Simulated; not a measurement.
Run report: C4H5 (charge +1), single-point calculation

The run: single-point calculation of C4H5, charge +1. Method and program: RKS PBE0-D4/def2-TZVPP.

The geometry comes from this level: PBE0-D4/def2-TZVP.

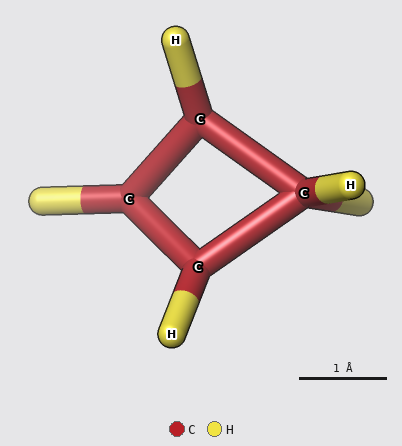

Fig. 1: The structure (stick view, seen at a tilt).

## Input
```yaml
crystal:
  periodic: [false, false, false]
  atoms:
    - {symbol: C, position_ang: [0.470511, -0.522783, -0.865146]}
    - {symbol: C, position_ang: [0.649645, 0.838911, -0.982787]}
    - {symbol: C, position_ang: [0.318734, 0.700486, 0.348126]}
    - {symbol: C, position_ang: [-0.519598, -0.539538, 0.260542]}
    - {symbol: H, position_ang: [1.225812, 1.517306, -1.594660]}
    - {symbol: H, position_ang: [0.838132, 1.101323, 1.216578]}
    - {symbol: H, position_ang: [-1.544831, -0.359165, -0.049462]}
    - {symbol: H, position_ang: [1.138900, -1.319929, -1.185270]}
    - {symbol: H, position_ang: [-0.419624, -1.295713, 1.035383]}
basis:
  gaussian: {orbitals: def2-TZVPP}
total_charge: 1
hamiltonian: {xc: pbe0, dispersion: d4}
output: {orbitals: {seedname: orbitals}}
```

Hardware: 2 threads of Arm Neoverse V1, 23 GiB of memory available, shared host.

Launched with:
```bash
dft run in.yaml --threads 2 --pin off --events-out ev --progress --plain --max-ram 4352MiB
```

## What the program printed
```
Functional definition: PBE0
  name "PBE0"
  cite "Adamo & Barone, J. Chem. Phys. 110, 6158 (1999) doi:10.1063/1.478522"
  cite "Perdew, Burke & Ernzerhof, Phys. Rev. Lett. 77, 3865 (1996) doi:10.1103/PhysRevLett.77.3865"
  parent pbe
  parameter a = 0.25
  parameter kappa = 0.804
  parameter beta = 0.06672455060314922
  exchange = (1 - a)*pbe_x(kappa = kappa, mu = beta*pi^2/3) + a*exact_x
  correlation = pbe_c(beta = beta)
1015 factors; their error is unknown
mean field evaluation 1: about -4205.3956 eV, gradient 6.7e1 eV
mean field evaluation 2: about -4204.0348 eV, gradient 7.0e1 eV
mean field evaluation 4: about -4215.6395 eV, gradient 3.6e0 eV
mean field evaluation 8: about -4215.6590 eV, gradient 8.5e-2 eV
mean field -4215.65904211 eV, -154.9226123211 hartree, gradient 4.6e-5 eV, S^2 0.000000; 0 other end points of the search recorded, 0 dependent functions left out
reference -4215.65906913 eV, -154.9226133143 hartree; 14, 14 occupied and 180, 180 virtual orbitals, 1015 factors
Total energy: -4215.75159397 eV, -154.9260135392 hartree
```

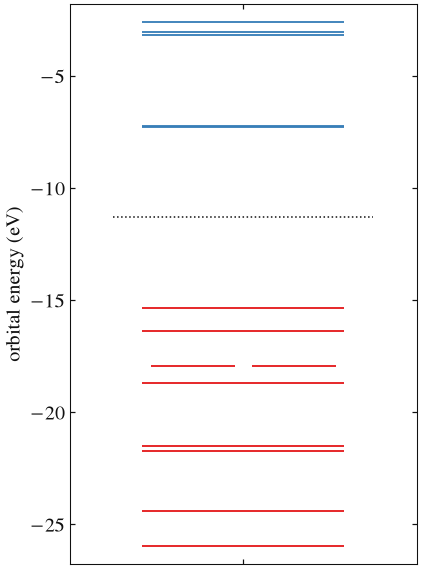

Fig. 2: Orbital energies near the frontier; the dotted line parts filled from empty levels, and levels within 0.02 eV of each other stand side by side. Highest filled −15.34 eV, lowest empty −7.30 eV, 8.04 eV apart.

## Key numbers

| quantity | value |
| --- | --- |
| outcome | converged |
| total energy | −4215.7516 eV |
| mean-field energy | −4215.6591 eV |
| dispersion energy | −0.0925 eV |
| SCF solution under orbital rotations | stable |
| HOMO | −15.34 eV |
| LUMO | −7.30 eV |
| wall time | 2.2 s (CPU time 4.2 s) |
| peak memory | 0.3 GiB |
